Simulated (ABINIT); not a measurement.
# Bands of BP along high-symmetry lines

BP (space group P6₃mc, No. 186), a = 3.188 Å and c = 5.290 Å. The bands below were computed with LDA in ABINIT (a plane-wave cutoff of 925 eV). Dots are the computed points. Zero is the top of the valence band.

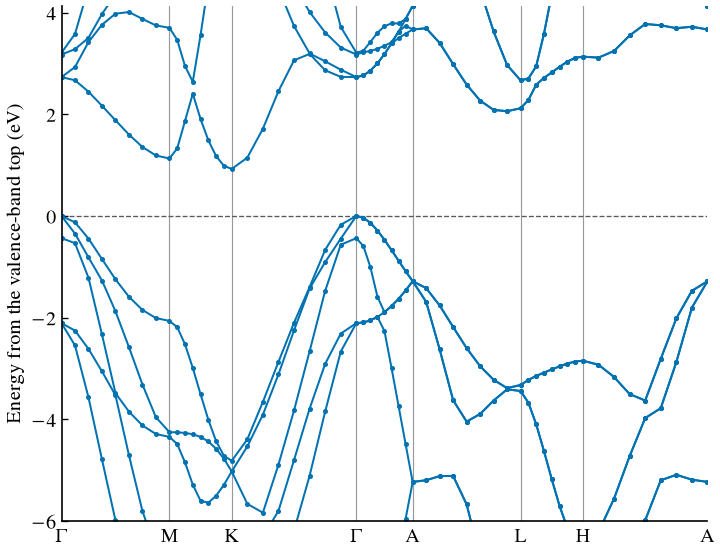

Along this path the valence-band top lies at Γ and the conduction-band bottom at K. The gap between them is 0.92 eV and indirect; the smallest vertical gap is 2.73 eV, at Γ. LDA as a rule gives too small a gap, so the measured one is probably larger. BP normally takes another structure (F4̄3m).

Wall times in the study that this comes from, which may hold more runs than are used here (ABINIT, LDA, BP, 4 atoms, cutoff 34 Ha), all on 4 MPI ranks of Arm Neoverse V2, shared host:

| run | k-mesh | wall time |
| --- | --- | --- |
| SCF | 6×6×4 | 6 s |
| bands | – | 9.8 s |

Each time is that of one step. Some steps read the files of earlier runs, which need not all be listed here.
